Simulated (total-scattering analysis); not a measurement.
# Heat capacity and thermal expansion of rock-salt NaCl

512 atoms of rock-salt NaCl were heated step by step at zero pressure. The method: classical molecular dynamics, Lennard-Jones and Coulomb ion parameters for SPC/E (Joung and Cheatham, J. Phys. Chem. B 112, 9020 (2008)), full charges. Each point is an average over 5.2 ps; the energy holds the mean potential energy and 3/2 kT of motion.

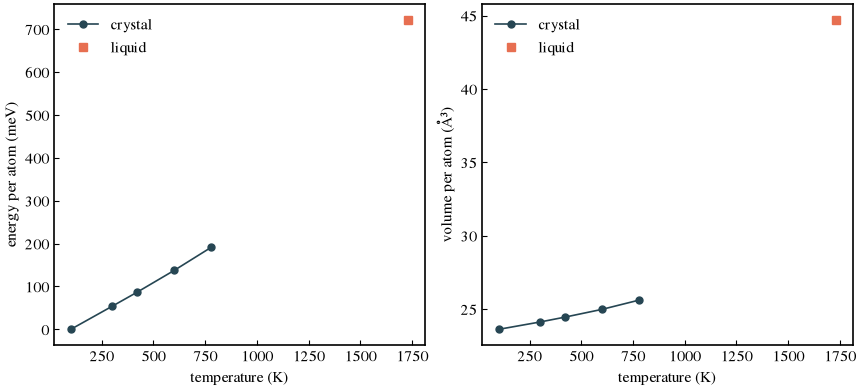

In the crystal the energy rises in a nearly straight line. Up to 420 K its slope is 3.13 k per atom (k is Boltzmann's constant). Classical mechanics gives 3 k for atoms on harmonic springs, half in motion and half in the springs: the rule of Dulong and Petit. The small difference comes from forces that aren't quite harmonic. Quantum effects, which this run leaves out, would lower it at low temperature. The volume per atom grows with it. A straight line up to 420 K means a linear expansion coefficient of 36 × 10⁻⁶ per K (a third of the relative slope of the volume). That is this potential's value, not a measured one. The crystal still holds at 780 K, and the run at 1730 K is liquid. A periodic crystal has no surface where melting could begin and overheats, so these runs only say that the potential's melting point lies below 1730 K.

Values given without a source come from calculations.

The run (LAMMPS, dynamics of 58105 steps in all, NaCl, 512 atoms) took 2.5 min on 1 thread of Intel Xeon Platinum 8259CL at 2.50GHz (Skylake/Cascade Lake), shared host.
